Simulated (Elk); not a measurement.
# Optical spectrum of BeS, level by level

Settings are changed, step by step, from a base run on BeS. The cell comes from an older database entry, whose edges can differ from later determinations, mostly by under a per cent.

Program: Elk 11.2.3 (patched build). Level of theory: DFT, PBE, all-electron APW+lo, Dirac cores, scalar-relativistic bands, independent-particle optical response without local fields. Results are calculated unless marked as measured.

The database entry behind the starting cell differs from later determinations by our own check (0.1 to 0.3 % short, probably kX units), so it need not match the best structure at ambient conditions.

### 1. Set-up

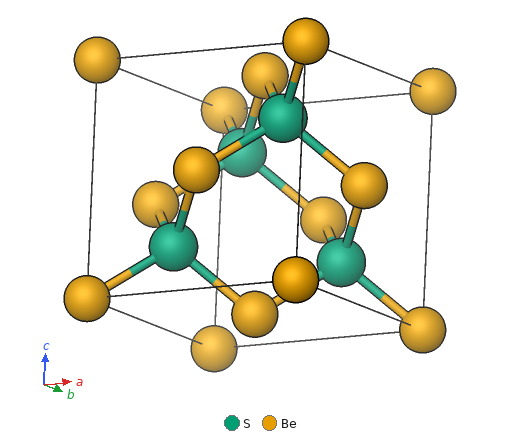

The cell as given, from a free direction (sulfur teal, beryllium orange). This picture shows the conventional cell, with its axes. Bonds to atoms that aren't drawn are left out. Some periodic images of atoms are drawn too.

### 2. Ground state

The self-consistent density comes first; it also tells whether there is a gap, which decides the occupations and the need for a Drude term.

This step: DFT, PBE, all-electron APW+lo, Dirac cores, scalar-relativistic bands, ground state (Elk 11.2.3 (patched build)).

elk.in reads:

```
tasks
  0
  120

xctype
  20

nempty
  14

lorbcnd
  .true.

rgkmax
  7.0

swidth
  0.0018375

maxscl
  100

epsengy
  1e-05

sppath
  './'

avec
  0.000000000000 4.582585852217 4.582585852217
  4.582585852217 0.000000000000 4.582585852217
  4.582585852217 4.582585852217 0.000000000000

atoms
  2
  'S.in'
  1
  0.750000000000 0.750000000000 0.750000000000   0.000 0.000 0.000
  'Be.in'
  1
  0.000000000000 0.000000000000 0.000000000000   0.000 0.000 0.000

ngridk
  12 12 12
```

Command:

```bash
$ OMP_NUM_THREADS=4 elk
```

Numbers of over 12 decimals in the logs are rounded to 6 here.

The log of the run:

```text
┌─────────────────────────┐
│ Elk code version 11.2.3 │
└─────────────────────────┘

All units are atomic (Hartree, Bohr, etc.)

┌─────────────────────────────────────────────────┐
│ Ground-state run starting from atomic densities │
└─────────────────────────────────────────────────┘

Lattice vectors :
   0.000000000       4.582585852       4.582585852
   4.582585852       0.000000000       4.582585852
   4.582585852       4.582585852       0.000000000

Reciprocal lattice vectors :
 -0.6855502013      0.6855502013      0.6855502013
[...]
interstitial                :    2.654970981
 muffin-tins (core leakage)
  species : 1 (S)
   atom 1                    :    14.56465204     (  0.9646455532E-04)
  species : 2 (Be)
   atom 1                    :    2.780376982     (  0.1384968965E-02)
 total in muffin-tins        :    17.34502902
 total calculated charge     :    19.99848960
 total charge                :    20.00000000
 error                       :   0.1510399457E-02

┌──────────────────────────────┐
│ Self-consistent loop stopped │
└──────────────────────────────┘

Warning : core states of species 2 leak from the muffin-tin :   0.1384968965E-02

Wrote STATE.OUT
[key lines of the parts left out:]
total energy                :     -414.04527460862
```

Run time: 14 s. Hardware: 4 threads of Arm Neoverse V2, shared host; peak memory 0.1 GiB; 53 s of CPU time.

Numbers from this step:

```
total energy           : -414.0 Ha
Fermi energy           : 5.131 eV
DOS at the Fermi level : 2.00e-9 states/eV/cell
gap on the k-mesh      : 3.121 eV
direct gap on the mesh : 5.695 eV
```

There is a gap, 3.12 eV on this mesh (points off the mesh can give less), so no carriers' term is needed.

### 3. Independent particles

With the density converged, the vertical transitions are summed over the zone.

This step: DFT, PBE, all-electron APW+lo, Dirac cores, scalar-relativistic bands, independent-particle optical response without local fields (Elk 11.2.3 (patched build)).

Changes to elk.in since step 2:

```diff
@@ -1,4 +1,6 @@
 tasks
-  0
-  120
+  121
+
+optcomp
+  1 1
 
@@ -17,9 +19,7 @@
 swidth
-  0.0018375
+  0.0055124
 
-maxscl
-  100
-
-epsengy
-  1e-05
+wplot
+  400 100 0
+  0.0 0.80849
```

Command:

```bash
$ OMP_NUM_THREADS=4 elk
```

The log of the run:

```text
┌─────────────────────────────────┐
│ Elk code version 11.2.3 started │
└─────────────────────────────────┘

Info(readinput): the functional depends on the density's gradient
 muffin-tin radial points multiplied by    2.00000
 (not where nrmtscf is given)

┌────────────────────┐
│ Current task : 121 │
└────────────────────┘
Info(checkmt): changed muffin-tin radius of species 1 (S) from   2.2000 to   2.1552
Info(checkmt): changed muffin-tin radius of species 2 (Be) from   1.8000 to   1.7634

Info(findsymcrys): atomic basis shift (lattice) :
  0.2500000000      0.2500000000      0.2500000000
See GEOMETRY.OUT for new atomic positions

Info(dielectric):
 dielectric tensor written to EPSILON_ij.OUT
 optical conductivity written to SIGMA_ij.OUT
 for components
  i = 1, j = 1

┌──────────────────┐
│ Elk code stopped │
└──────────────────┘
```

Run time: 1.4 s. Hardware: 4 threads; peak memory 0.04 GiB; 5.4 s of CPU time.

Read-outs, printed or worked out from the files:

```
electronic dielectric constant ε∞, mean over x, y and z (by symmetry where fewer were run) : 5.540
main peak of Im epsilon, first axis                                                        : 6.939 eV
```

The Im ε, E ∥ x has structure finer than the step of the table below, so its rows give means over 2 eV, whole bins alone (the curve runs from 0 to 21.9 eV). Peaks (eV: height): 6.9: 19.0.

Values under the direct gap are tails of Lorentzian lines. The Im ε, E ∥ x by photon energy; means over each step:

| photon energy (eV) | Im ε, E ∥ x |
| --- | --- |
| 2 | 0.0610 |
| 4 | 0.263 |
| 6 | 8.41 |
| 8 | 10.9 |
| 10 | 3.95 |
| 12 | 1.91 |
| 14 | 1.05 |
| 16 | 0.593 |
| 18 | 0.389 |
| 20 | 0.290 |

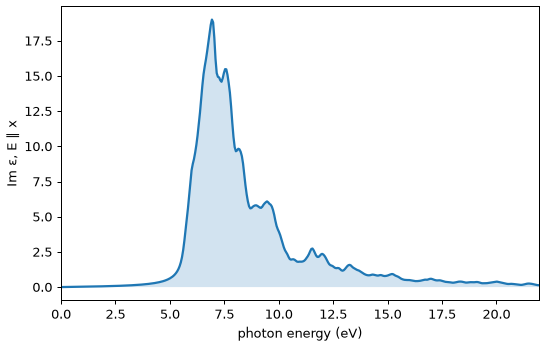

Im ε, E ∥ x, plotted against photon energy.

### 4. RPA with local fields

The induced potential is part of this response.

This step: DFT, PBE, all-electron APW+lo, Dirac cores, scalar-relativistic bands, RPA, optical limit (Elk 11.2.3 (patched build)).

Changes to elk.in since step 3:

```diff
@@ -1,3 +1,9 @@
 tasks
-  121
+  320
+
+fxctype
+  1
+
+gmaxrf
+  2.2
```

Command:

```bash
$ OMP_NUM_THREADS=4 elk
```

The log of the run:

```text
┌─────────────────────────────────┐
│ Elk code version 11.2.3 started │
└─────────────────────────────────┘

Info(readinput): the functional depends on the density's gradient
 muffin-tin radial points multiplied by    2.00000
 (not where nrmtscf is given)

┌────────────────────┐
│ Current task : 320 │
└────────────────────┘
Info(checkmt): changed muffin-tin radius of species 1 (S) from   2.2000 to   2.1552
Info(checkmt): changed muffin-tin radius of species 2 (Be) from   1.8000 to   1.7634

Info(findsymcrys): atomic basis shift (lattice) :
  0.2500000000      0.2500000000      0.2500000000
See GEOMETRY.OUT for new atomic positions

Info(tddftlr):
 Dielectric tensor written to EPSILON_TDDFT_ij.OUT
 Inverse written to EPSINV_TDDFT_ij.OUT
 Macroscopic part written to EPSM_TDDFT_ij.OUT
 for components
  i = 1, j = 1

 Faraday angle parameters Δδ and Δβ written to FARADAY.OUT
 MOKE Kerr angle written to KERR_TDDFT.OUT
 Magnetic linear dichroism (MLD) spectrum written to MLD.OUT

 Note that the q-vector is zero and therefore the head of the
 tensor is a 3 × 3 matrix and the wings are 3 × ngrf matrices

┌──────────────────┐
│ Elk code stopped │
└──────────────────┘
```

It took 58 s on 4 threads; peak memory 0.05 GiB; 3.6 min of CPU time.

This step gave:

| Property | Result |
| --- | --- |
| electronic dielectric constant ε∞, mean over x, y and z (by symmetry where fewer were run) | 4.871 |
| main peak of Im epsilon, first axis | 6.971 eV |

The runs together. The Im ε by photon energy; read off at these points:

| photon energy (eV) | base run | RPA with local fields |
| --- | --- | --- |
| 0.0 | 0 | - |
| 2.0 | 0.0578 | 0.0458 |
| 4.0 | 0.222 | 0.172 |
| 6.0 | 8.34 | 5.95 |
| 6.9 | 18.8 | 14.2 |
| 7.0 | 18.5 | 14.6 |
| 8.0 | 9.81 | 8.70 |
| 10.0 | 3.95 | 4.73 |
| 12.0 | 2.35 | 2.49 |
| 14.0 | 0.878 | 1.20 |
| 16.0 | 0.498 | 0.685 |
| 18.0 | 0.312 | 0.425 |
| 20.0 | 0.388 | 0.506 |

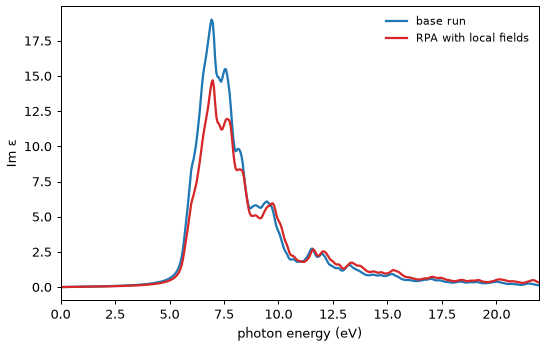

Im ε, plotted against photon energy.

ε∞ goes from 5.54 to 4.87 and the main peak goes from 6.94 to 6.97 eV, at 4.5 times the base run's time with the bands' step included (this step alone took 58 s, against 1.4 s).

### 5. ALDA kernel

ALDA on top of RPA lets exchange and correlation respond too.

This step: DFT, PBE, all-electron APW+lo, Dirac cores, scalar-relativistic bands, linear-response TDDFT with the ALDA kernel, optical limit (Elk 11.2.3 (patched build)).

Changes to elk.in since step 4:

```diff
@@ -4,3 +4,3 @@
 fxctype
-  1
+  3
```

Command:

```bash
$ OMP_NUM_THREADS=4 elk
```

The log of the run:

```text
┌─────────────────────────────────┐
│ Elk code version 11.2.3 started │
└─────────────────────────────────┘

Info(readinput): the functional depends on the density's gradient
 muffin-tin radial points multiplied by    2.00000
 (not where nrmtscf is given)

┌────────────────────┐
│ Current task : 320 │
└────────────────────┘
Info(checkmt): changed muffin-tin radius of species 1 (S) from   2.2000 to   2.1552
Info(checkmt): changed muffin-tin radius of species 2 (Be) from   1.8000 to   1.7634

Info(findsymcrys): atomic basis shift (lattice) :
  0.2500000000      0.2500000000      0.2500000000
See GEOMETRY.OUT for new atomic positions

Info(tddftlr):
 Dielectric tensor written to EPSILON_TDDFT_ij.OUT
 Inverse written to EPSINV_TDDFT_ij.OUT
 Macroscopic part written to EPSM_TDDFT_ij.OUT
 for components
  i = 1, j = 1

 Faraday angle parameters Δδ and Δβ written to FARADAY.OUT
 MOKE Kerr angle written to KERR_TDDFT.OUT
 Magnetic linear dichroism (MLD) spectrum written to MLD.OUT

 Note that the q-vector is zero and therefore the head of the
 tensor is a 3 × 3 matrix and the wings are 3 × ngrf matrices

┌──────────────────┐
│ Elk code stopped │
└──────────────────┘
```

Elapsed: 56 s, on 4 threads; peak memory 0.05 GiB.

Numbers from this step:

| Item | Value |
| --- | --- |
| electronic dielectric constant ε∞, mean over x, y and z (by symmetry where fewer were run) | 5.140 |
| main peak of Im epsilon, first axis | 6.928 eV |

The runs together. The Im ε by photon energy; read off at these points:

| photon energy (eV) | RPA with local fields | ALDA kernel |
| --- | --- | --- |
| 1 | 0.0202 | 0.0225 |
| 2 | 0.0458 | 0.0511 |
| 3 | 0.0865 | 0.0972 |
| 4 | 0.172 | 0.196 |
| 5 | 0.467 | 0.546 |
| 6 | 5.95 | 7.31 |
| 7 | 14.6 | 15.9 |
| 8 | 8.70 | 8.69 |
| 9 | 5.05 | 5.17 |
| 10 | 4.73 | 4.39 |
| 11 | 1.84 | 1.81 |
| 12 | 2.49 | 2.44 |
| 13 | 1.31 | 1.28 |
| 14 | 1.20 | 1.12 |
| 15 | 0.975 | 0.938 |
| 16 | 0.685 | 0.630 |
| 17 | 0.713 | 0.686 |
| 18 | 0.425 | 0.399 |
| 19 | 0.456 | 0.435 |
| 20 | 0.506 | 0.496 |
| 21 | 0.350 | 0.311 |

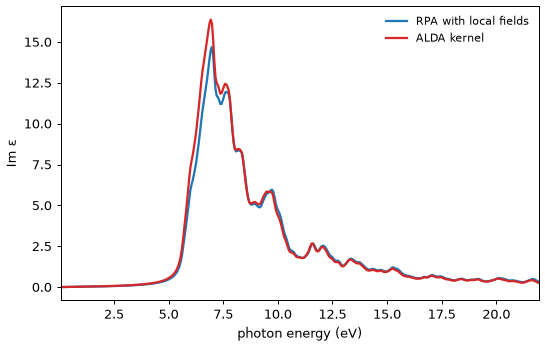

Im ε against photon energy.

Against “RPA with local fields”: ε∞ goes from 4.87 to 5.14 and the main peak goes from 6.97 to 6.93 eV, at about the same cost with the bands' step included (this step alone took 56 s, against 58 s).

The Im ε (RPA with local fields) has its highest peak at 6.99 eV. 

### 6. The ladder

Times include the step that made the bands; memory is that of the last step alone.

Times are for 4 threads of Arm Neoverse V2, shared host. The runs compared:

| no. | run | electronic dielectric constant ε∞, mean over x, y and z (by symmetry where fewer were run) | main peak of Im epsilon, first axis (eV) | time | memory (GiB) |
| --- | --- | --- | --- | --- | --- |
| 1 | independent particles | 5.540 | 6.939 | 16 s | 0.04 |
| 2 | RPA with local fields | 4.871 | 6.971 | 72 s | 0.05 |
| 3 | ALDA kernel | 5.140 | 6.928 | 70 s | 0.05 |

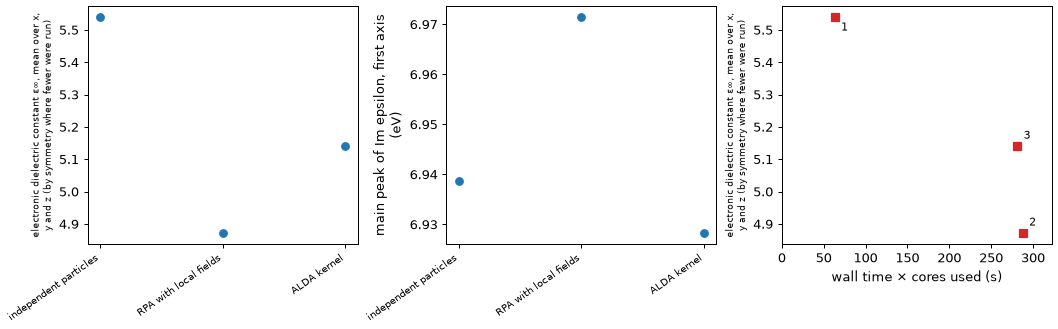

The series as plots; the last panel sets the first result against cost, with the runs numbered as in the table.

### 7. What came out

| Property | Result |
| --- | --- |
| electronic dielectric constant ε∞, mean over x, y and z (by symmetry where fewer were run) (independent particles) | 5.54 |
| main peak of Im epsilon, first axis | 6.94 eV |

ε∞ moves most in “RPA with local fields” (-12 %) and “ALDA kernel, local fields included” (-7 %). On the mesh the gap is 3.12 eV and the least direct gap 5.69 eV, so on this mesh the band edges lie at different points. Across the runs of step 6 the electronic dielectric constant ε∞, mean over x, y and z (by symmetry where fewer were run) runs from 4.87 (RPA with local fields) to 5.54 (independent particles), while the wall time spans a factor of 4.5. In the base spectrum excitons and phonon-assisted transitions are missing, and so are local fields; PBE gaps are as a rule too small, which pulls the onset down and ε∞ up. The sum runs over mesh points, so small or evenly spaced maxima can still be ripples of the mesh.

[Machine, clock and banner lines and Python warnings are left out of the logs.]

[Logs are printed without paths, hosts, clocks, repeated set-up lines and the standing remarks that a program may print on its own settings, such as how far it seeks lower states.]

[Hosts, paths, dates, database ids (printed as entryN), source tags and the programs' standing remarks are cut or masked in the printed files.]
